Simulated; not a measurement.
# Infrared and Raman spectrum of BaTiO₃ from first principles

BaTiO₃, trigonal, space group R3m (No. 160); a = 5.576 Å and c = 6.841 Å. The modes were computed with LDA by linear response (a plane-wave cutoff of 420 eV and 6 × 6 × 6 k-points), at the computed lattice constants. Each line is drawn with a width of 6 cm⁻¹, chosen for the plot; the lines are those of transverse modes, and the longitudinal ones of polar modes lie higher.

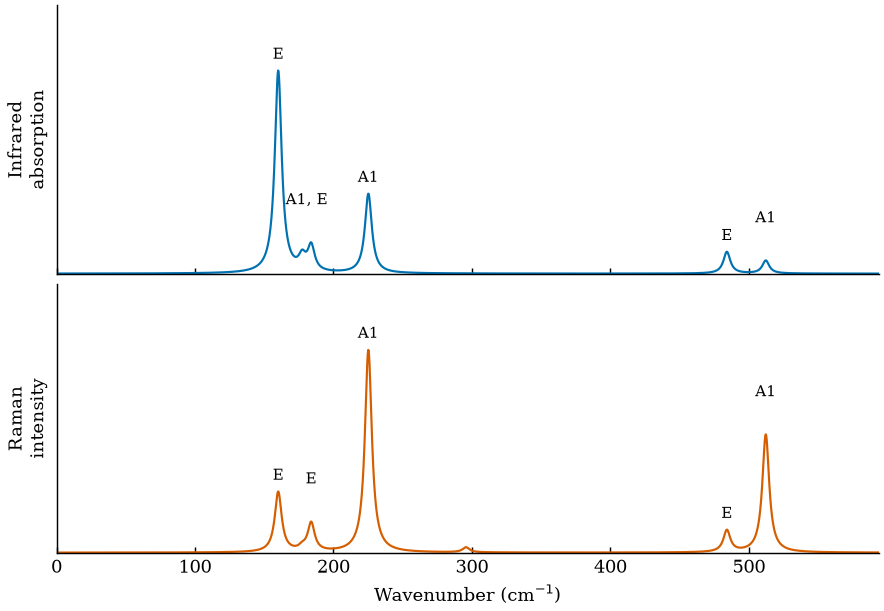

**At which wavenumber is the strongest infrared line?** 160.1 cm⁻¹.

**How many lines does the infrared spectrum show, counting those above 3 % of the strongest?** Six, although there are 12 optical modes at the zone centre.

**Is there a mode that shows in both spectra, and what does that say about the crystal?** Yes, at 160, 177, 184 and 225 cm⁻¹, so the crystal has no centre of inversion.

```
frequency (cm⁻¹)  modes  symmetry  infrared (strongest = 100)  Raman (strongest = 100)
           160.1      2         E                         100                       30
           177.4      1        A1                         6.6                      1.8
           183.9      2         E                          13                       14
           225.2      1        A1                          39                      100
           281.4      1        A2                           0                        0
           295.7      2         E                           0                      2.5
           484.1      2         E                          11                       11
           512.2      1        A1                         6.4                       58
```

The run (DFPT phonons and Raman tensors, LDA, BaTiO3, 5 atoms, k-mesh 6×6×6, cutoff 420 eV) took 7.9 min on 4 threads of Arm Neoverse N1, shared host.
